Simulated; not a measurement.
Single-point calculation, with input and output: CH₄FSi

- system: CH₄FSi, multiplicity 2
- method: UKS r2SCAN-D4/def2-TZVPP

The geometry is a minimum found at another level. The geometry comes from this level: PBE0-D4/def2-TZVP.

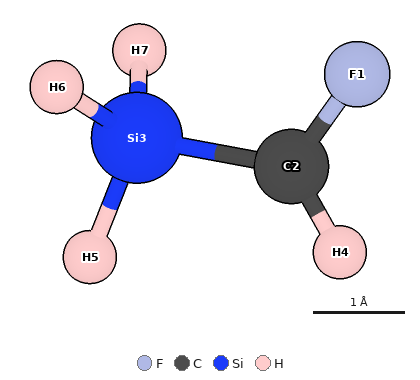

Figure 1. The input geometry (ball-and-stick view, seen at a tilt; atoms are numbered from 1 in the order of the input). Bond lengths as drawn: C–F 1.34 Å, C–H 1.09 Å, C–Si 1.85 Å and H–Si 1.48 to 1.49 Å.

**Input file**
```yaml
crystal:
  periodic: [false, false, false]
  atoms:
    - {symbol: F, position_ang: [-0.554525, -1.736440, 0.993179]}
    - {symbol: C, position_ang: [-0.609192, -0.890622, -0.044804]}
    - {symbol: Si, position_ang: [0.412013, 0.652017, -0.025295]}
    - {symbol: H, position_ang: [-1.288590, -1.234145, -0.819822]}
    - {symbol: H, position_ang: [0.124926, 1.353721, -1.301637]}
    - {symbol: H, position_ang: [0.052870, 1.520081, 1.128289]}
    - {symbol: H, position_ang: [1.862487, 0.335378, 0.070089]}
basis:
  gaussian: {orbitals: def2-TZVPP}
magnetization: {spin_polarized: true, initial_magnetization: 1}
hamiltonian: {xc: r2scan, dispersion: d4}
```

Run on 2 threads of Arm Neoverse V1, 23 GiB of memory available, shared host.

Run as:
```bash
dft run in.yaml --threads 2 --pin off --events-out ev --progress --plain --max-ram 4352MiB
```

**The program's output**
```
Functional definition: r2SCAN
  name "r2SCAN"
  cite "Furness, Kaplan, Ning, Perdew & Sun, J. Phys. Chem. Lett. 11, 8208 (2020) doi:10.1021/acs.jpclett.0c02405"
  cite "Furness, Kaplan, Ning, Perdew & Sun, J. Phys. Chem. Lett. 11, 9248 (2020) doi:10.1021/acs.jpclett.0c03077"
  parent r2scan
  parameter k0 = 0.174
  parameter k1 = 0.065
  parameter a1 = 4.9479
  exchange = r2scan_x(k0 = k0, k1 = k1, a1 = a1)
  correlation = r2scan_c
860 factors; their error is unknown
mean field evaluation 1: about -11691.8135 eV, gradient 2.1e1 eV
mean field evaluation 2: about -11691.4013 eV, gradient 2.2e1 eV
mean field evaluation 4: about -11694.0176 eV, gradient 2.2e0 eV
mean field evaluation 8: about -11694.0309 eV, gradient 5.5e-2 eV
mean field evaluation 16: about -11694.0073 eV, gradient 8.2e-5 eV
mean field -11694.00727987 eV, -429.7468410525 hartree, gradient 8.2e-5 eV, S^2 0.756954; 0 other end points of the search recorded, 0 dependent functions left out
reference -11694.00729281 eV, -429.7468415278 hartree; 17, 16 occupied and 143, 144 virtual orbitals, 860 factors
Total energy: -11694.02937324 eV, -429.7476529687 hartree
```

**Summary**

| quantity | value |
| --- | --- |
| outcome | converged |
| total energy | −11694.0294 eV |
| mean-field energy | −11694.0073 eV |
| dispersion energy | −0.0221 eV |
| ⟨S²⟩ | 0.757 |
| SCF solution under orbital rotations | stable |
| wall time | 5.5 s (CPU time 9.9 s) |
| peak memory | 0.22 GiB |
